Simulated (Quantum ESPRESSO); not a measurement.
# Rb: phonon dispersion

Rb, cubic, space group Fm3̄m (No. 225); a = 6.787 Å. The plot shows phonons computed with LDA in Quantum ESPRESSO by density-functional perturbation theory on 2 × 2 × 2 wavevectors (a plane-wave cutoff of 571 eV and 8 × 8 × 8 k-points), at the computed lattice constants. The density of states is smoothed a little.

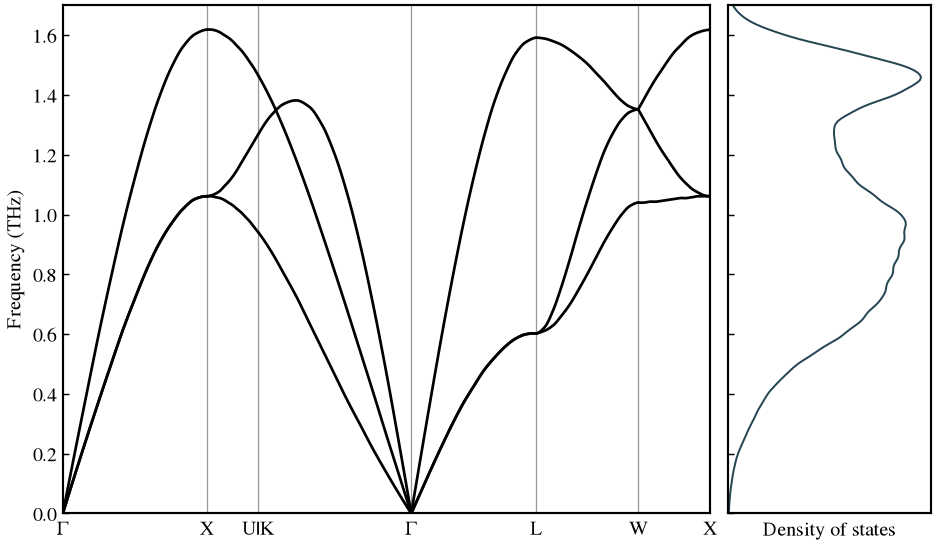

Half of the modes lie below 0.99 THz. The slopes of the acoustic branches next to Γ give speeds of sound towards X of 1.1 km/s for the two transverse waves and 1.7 km/s for the longitudinal one. At 300 K the thermal energy kT corresponds to 6.25 THz; the harmonic heat capacity then reaches 100 % of the classical 3R per mole of atoms.

| point | frequencies (THz) |
| --- | --- |
| Γ | 0.00 (3×) |
| X | 1.06 (2×), 1.62 |
| U, K | 0.94, 1.27, 1.47 |
| L | 0.60 (2×), 1.59 |
| W | 1.04, 1.35 (2×) |

Rb normally takes another structure (Im3̄m).

The underlying crystal structure is not the ambient form of Rb, or its cell was measured under non-ambient conditions.

Measured cost of this study's runs, whether or not they are used above (LDA, Rb, 1 atom, k-mesh 8×8×8, cutoff 42 Ry, q-mesh 2×2×2), on shared hosts:

| program | run | hardware | wall time |
| --- | --- | --- | --- |
| Quantum ESPRESSO's ph.x | phonons by linear response | 2 MPI ranks of Arm Neoverse V1 | 2.8 min |
| Quantum ESPRESSO's matdyn.x | phonon dispersion | 1 thread of Arm Neoverse V1 | 0.46 s |

Each time is that of one step. Some steps read the files of earlier runs, which need not all be listed here.

[This study's Quantum ESPRESSO runs used version 7.5.]
